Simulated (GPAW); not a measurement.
# XANES of CdS at the S K edge

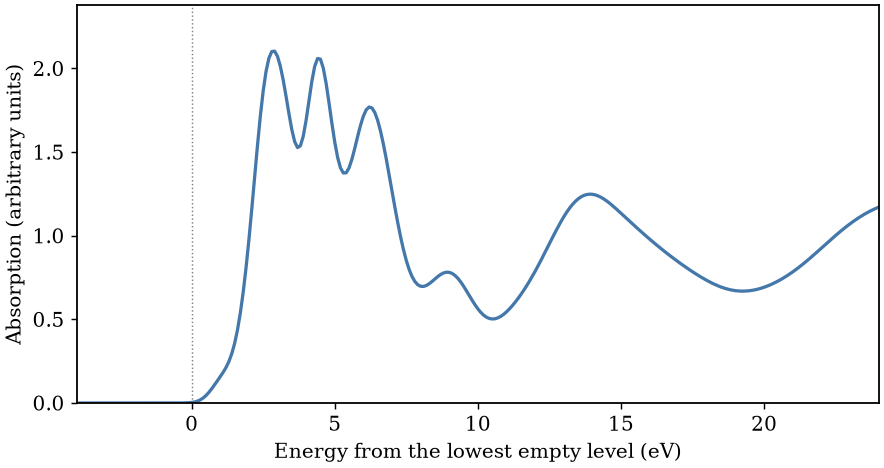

Greenockite (CdS) (space group P6₃mc, No. 186); a = 4.150 Å and c = 6.737 Å. The absorbing S atom has four Cd at 2.53 to 2.54 Å as nearest neighbours. GPAW gave the spectrum, with LDA and dipole transitions into the empty bands. One of the 12 atoms of the repeated cell carries a full core hole. The lines are broadened by a Gaussian of 0.9 eV full width that widens to 3.5 eV at 25 eV.

The dipole rule lets the 1s electron go into empty p states of the S atom alone. The highest maxima, equal to within 3 %, lie 2.9 and 4.4 eV above the lowest empty level, with others at 6.2 eV, 8.9 eV and 13.9 eV (84 %, 37 % and 59 % of its height). The cell is small for a core hole: its images are 7.2 Å away.

Unless a measurement is named, the values are calculated.

What the underlying runs cost (GPAW, LDA, CdS, cutoff 430 eV), all on 4 MPI ranks of AMD EPYC 7R13 (Zen 3), shared host:

| run | atoms | k-mesh | spectrum's k-mesh | empty bands | core hole | wall time |
| --- | --- | --- | --- | --- | --- | --- |
| SCF | 4 | 7×7×4 | – | – | – | 12 s |
| core-level spectrum | 12 | 3×3×3 | 4×4×4 | 182 | FCH | 3.3 min |
